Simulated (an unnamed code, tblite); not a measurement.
**CrOF4: spin-state energies by level**

Is the singlet the ground state of CrOF4? Other spin states are computed and compared level by level.

The runs use the unnamed code, Gaussian basis; as each input shows.

The runs, in order: triplet, at the geometry of the singlet (GFN1-xTB, GFN2-xTB, PBE0-D4/def2-TZVP, PBE-D4/def2-TZVP, r2SCAN-D4/def2-TZVP); the singlet's energies come from earlier runs.

## 1. The structure

The geometry is that of the singlet, from an earlier relaxation (r2SCAN-D4/def2-SVP).

6 atoms, charge 0, spin multiplicity 1.

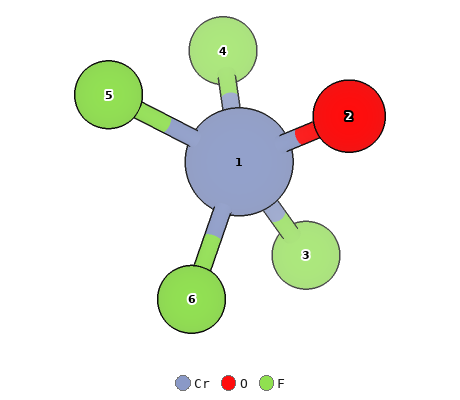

The geometry (chromium light blue, oxygen red, fluorine green); atoms are numbered from 1 in the order of the file.

Formally the metal is d0. No spin-orbit coupling is included.

## 2. Triplet at the fixed geometry, GFN1-xTB

Tight binding, by tblite at 300 K electronic temperature and without a spin-polarisation term:

```python
tblite.interface.Calculator('GFN1-xTB', numbers, positions, charge=0, uhf=2).singlepoint()
```

Energy -734.0837 eV.

## 3. Triplet at the fixed geometry, GFN2-xTB

Tight binding, by tblite at 300 K electronic temperature and without a spin-polarisation term:

```python
tblite.interface.Calculator('GFN2-xTB', numbers, positions, charge=0, uhf=2).singlepoint()
```

Energy -682.1731 eV.

## 4. Triplet at the fixed geometry, PBE0-D4/def2-TZVP

The input, in.yaml:

```yaml
crystal:
  periodic: [false, false, false]
  atoms:
    - {symbol: Cr, position_ang: [0.000069, -0.000147, 0.040252]}
    - {symbol: O, position_ang: [0.002393, -0.006311, 1.563119]}
    - {symbol: F, position_ang: [1.658736, 0.012839, -0.403360]}
    - {symbol: F, position_ang: [-0.011839, 1.660944, -0.394168]}
    - {symbol: F, position_ang: [-1.659969, -0.009633, -0.398256]}
    - {symbol: F, position_ang: [0.010610, -1.657692, -0.407587]}
basis:
  gaussian: {orbitals: def2-TZVP}
magnetization: {spin_polarized: true, initial_magnetization: 2}
hamiltonian: {xc: pbe0, dispersion: d4}
scf: {omitted_lower_state_checks: [starts]}
output: {orbitals: {seedname: orbitals}}
```

Run with:

```console
$ dft run in.yaml --threads 4 --pin off --events-out ev --progress --plain --max-ram 3916MiB
```

Log:

```text
Functional definition: PBE0
  name "PBE0"
  cite "Adamo & Barone, J. Chem. Phys. 110, 6158 (1999) doi:10.1063/1.478522"
  cite "Perdew, Burke & Ernzerhof, Phys. Rev. Lett. 77, 3865 (1996) doi:10.1103/PhysRevLett.77.3865"
  parent pbe
  parameter a = 0.25
  parameter kappa = 0.804
  parameter beta = 0.06672455060314922
  exchange = (1 - a)*pbe_x(kappa = kappa, mu = beta*pi^2/3) + a*exact_x
  correlation = pbe_c(beta = beta)
these checks for a lower state are left out or cut short: starts
1264 factors; their error is unknown
mean field evaluation 1: about -41312.2833 eV, gradient 6.1e1 eV
mean field evaluation 2: about -41018.9601 eV, gradient 3.3e2 eV
mean field evaluation 4: about -41322.1557 eV, gradient 9.9e0 eV
mean field evaluation 8: about -41322.4081 eV, gradient 4.9e-1 eV
mean field evaluation 16: about -41322.6017 eV, gradient 1.5e-2 eV
mean field -41322.60173580 eV, -1518.5776043253 hartree, gradient 3.3e-5 eV, S^2 2.042127; 0 other end points of the search recorded, 0 dependent functions left out
reference -41322.60177335 eV, -1518.5776057051 hartree; 35, 33 occupied and 165, 167 virtual orbitals, 1264 factors
Total energy: -41322.70670787 eV, -1518.5814619776 hartree
Checks for a lower state left out: starts
```

Wall time 8.5 s (4 threads of Arm Neoverse V1, shared host); peak memory 0.74 GiB.

From the report: HOMO -10.52 eV, LUMO -9.33 eV (over both spins); ⟨S²⟩ 2.042 (pure: 2.00).

## 5. Triplet at the fixed geometry, PBE-D4/def2-TZVP

start.molden holds the orbitals of an earlier run on this state, given as this run's starting guess.

in.yaml, as its differences from that of step 4:

```diff
@@ -10,5 +10,5 @@
 basis:
-  gaussian: {orbitals: def2-TZVP}
+  gaussian: {orbitals: def2-TZVP, initial_orbitals: start.molden}
 magnetization: {spin_polarized: true, initial_magnetization: 2}
-hamiltonian: {xc: pbe0, dispersion: d4}
+hamiltonian: {xc: pbe, dispersion: d4}
 scf: {omitted_lower_state_checks: [starts]}
```

The command is unchanged.

Log:

```text
Functional definition: PBE
  name "PBE"
  cite "Perdew, Burke & Ernzerhof, Phys. Rev. Lett. 77, 3865 (1996) doi:10.1103/PhysRevLett.77.3865"
  parent pbe
  parameter kappa = 0.804
  parameter beta = 0.06672455060314922
  exchange = pbe_x(kappa = kappa, mu = beta*pi^2/3)
  correlation = pbe_c(beta = beta)
these checks for a lower state are left out or cut short: starts
1204 factors; their error is unknown
mean field evaluation 1: about -41324.8573 eV, gradient 1.0e1 eV
mean field evaluation 2: about -41325.1451 eV, gradient 3.5e-1 eV
mean field evaluation 4: about -41325.1331 eV, gradient 1.0e-1 eV
mean field evaluation 8: about -41325.1331 eV, gradient 2.4e-5 eV
mean field -41325.13308014 eV, -1518.6706295139 hartree, gradient 3.5e-6 eV, S^2 2.012431; 0 other end points of the search recorded, 0 dependent functions left out
reference -41325.13313721 eV, -1518.6706316111 hartree; 35, 33 occupied and 165, 167 virtual orbitals, 1204 factors
Total energy: -41325.25971231 eV, -1518.6752831605 hartree
Checks for a lower state left out: starts
```

Run time: 4.7 s. Hardware: 4 threads of Arm Neoverse V1, shared host.

From the report: HOMO -7.18 eV, LUMO -9.61 eV (over both spins; with the spin held, an empty level of the minority spin lies below the top filled one); ⟨S²⟩ 2.012 (pure: 2.00).

## 6. Triplet at the fixed geometry, r2SCAN-D4/def2-TZVP

in.yaml, as its differences from that of step 5:

```diff
@@ -12,3 +12,3 @@
 magnetization: {spin_polarized: true, initial_magnetization: 2}
-hamiltonian: {xc: pbe, dispersion: d4}
+hamiltonian: {xc: r2scan, dispersion: d4}
 scf: {omitted_lower_state_checks: [starts]}
```

The command is unchanged.

Log:

```text
Functional definition: r2SCAN
  name "r2SCAN"
  cite "Furness, Kaplan, Ning, Perdew & Sun, J. Phys. Chem. Lett. 11, 8208 (2020) doi:10.1021/acs.jpclett.0c02405"
  cite "Furness, Kaplan, Ning, Perdew & Sun, J. Phys. Chem. Lett. 11, 9248 (2020) doi:10.1021/acs.jpclett.0c03077"
  parent r2scan
  parameter k0 = 0.174
  parameter k1 = 0.065
  parameter a1 = 4.9479
  exchange = r2scan_x(k0 = k0, k1 = k1, a1 = a1)
  correlation = r2scan_c
these checks for a lower state are left out or cut short: starts
1204 factors; their error is unknown
mean field evaluation 1: about -41336.9122 eV, gradient 5.6e0 eV
mean field evaluation 2: about -41337.0117 eV, gradient 1.3e-1 eV
mean field evaluation 4: about -41337.0007 eV, gradient 8.9e-4 eV
mean field evaluation 8: about -41337.0007 eV, gradient 2.0e-5 eV
mean field -41337.00074913 eV, -1519.1067583050 hartree, gradient 2.4e-5 eV, S^2 2.030245; 0 other end points of the search recorded, 0 dependent functions left out
reference -41337.00076797 eV, -1519.1067589976 hartree; 35, 33 occupied and 165, 167 virtual orbitals, 1204 factors
Total energy: -41337.02975187 eV, -1519.1078241362 hartree
Checks for a lower state left out: starts
```

Run time: 12 s. Hardware: 4 threads of Arm Neoverse V1, shared host.

HOMO -8.08 eV, LUMO -9.82 eV (over both spins; with the spin held, an empty level of the minority spin lies below the top filled one); ⟨S²⟩ 2.030 (pure: 2.00).

## 7. Triplet less singlet, vertical

The singlet's energies are those of its earlier runs, whose logs aren't repeated here.

| level | triplet less singlet, vertical (eV) | time |
| --- | --- | --- |
| GFN1-xTB | +2.194 | - |
| GFN2-xTB | +3.102 | - |
| PBE-D4/def2-TZVP | +2.229 | 7.2 s |
| r2SCAN-D4/def2-TZVP | +2.009 | 16 s |
| PBE0-D4/def2-TZVP | +1.741 | 12 s |

Times add the two runs. Tight binding without a spin term can't rank spin states.

## 8. Results

| quantity | value |
| --- | --- |
| triplet less singlet, vertical, functionals in def2-TZVP | +1.741 (PBE0-D4) to +2.229 eV (PBE-D4) |

What this shows: All functionals put the triplet above the singlet, over a spread of 0.488 eV. The checks for a lower triplet were left out, so another state of that spin may lie lower. The singlet here is a closed shell; an open-shell singlet can lie lower. These are electronic energies, without zero-point motion, entropy or surroundings.
